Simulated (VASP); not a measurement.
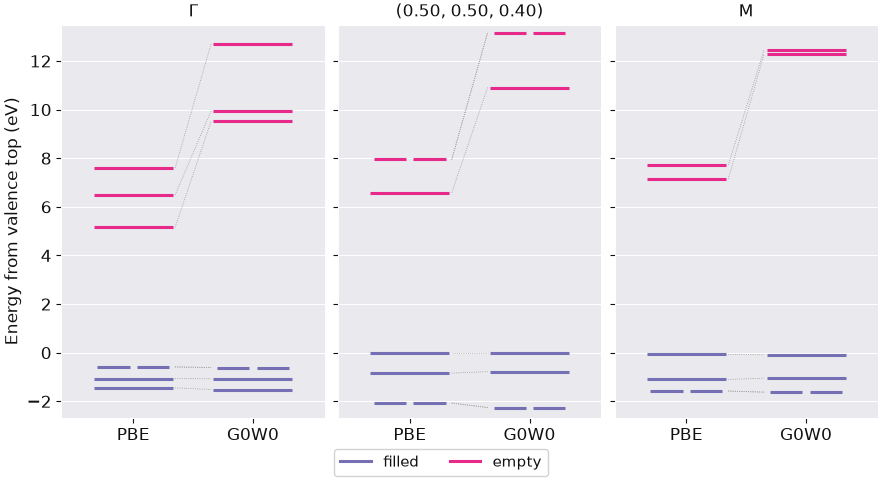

Levels at Γ, (0.50, 0.50, 0.40) and M in PBE and in G0W0, each set counted from its own valence top.

System: CaF$_{2}$, space group P4/mmm, 3 atoms in the cell; a = 3.750 Å, c = 3.023 Å (tetragonal axes). Starting point: PBE, VASP PAW PBE potentials, release 64 (Ca_sv_GW, F_GW), no spin polarisation, no spin-orbit coupling, 4×4×5 k mesh, 520 eV cutoff, Gaussian smearing of 0.01 eV (VASP). Many-body step: G0W0 with GW iterations 1, cutoff of the response function 260 eV, empty bands 254 and frequency points 72.

Question: What does G0W0 do to the gap?

Answer: Over the k points that were corrected, the smallest gap goes from 5.16 eV in PBE ((0.50, 0.50, 0.40) to Γ) to 9.52 eV in G0W0 ((0.50, 0.50, 0.40) to Γ), a change of +4.36 eV (+84 %).

Question: Is the correction a rigid shift of the empty levels?

Answer: Counted from the valence top, the lowest empty level moves by +4.36 eV at Γ, +4.33 eV at (0.50, 0.50, 0.40) and +5.16 eV at M; over the 18 points that were corrected the shifts run from +4.33 to +5.16 eV: a spread of 0.83 eV on a mean of 4.75 eV, so one scissor shift doesn't describe them. The top filled level also moves against the valence top, by −0.17 eV at (0.50, 0.00, 0.20).

Question: What are the quasiparticle weights at the band edges?

Answer: The quasiparticle weight (renormalisation factor) lies between 0.77 and 0.86 for the top filled and first empty levels.

```
           k point  PBE direct gap (eV)  G0W0 direct gap (eV)
                 Γ                 5.75                 10.13
(0.50, 0.50, 0.40)                 6.58                 10.91
                 M                 7.22                 12.38
```

Bands, screening cutoff and mesh are small and nothing is extrapolated, so the quasiparticle values aren't converged. An odd mesh through Γ misses points on the zone boundary, where band edges often lie. The usual form of CaF2 is fluorite.

Timing: the VASP run behind this (3 atoms in its input) needed 34 min on one MPI rank of Intel Xeon Platinum 8488C (Sapphire Rapids). Launch command: `mpirun -np 1 vasp_std > vasp.out`. The host was shared, so the time is rough.
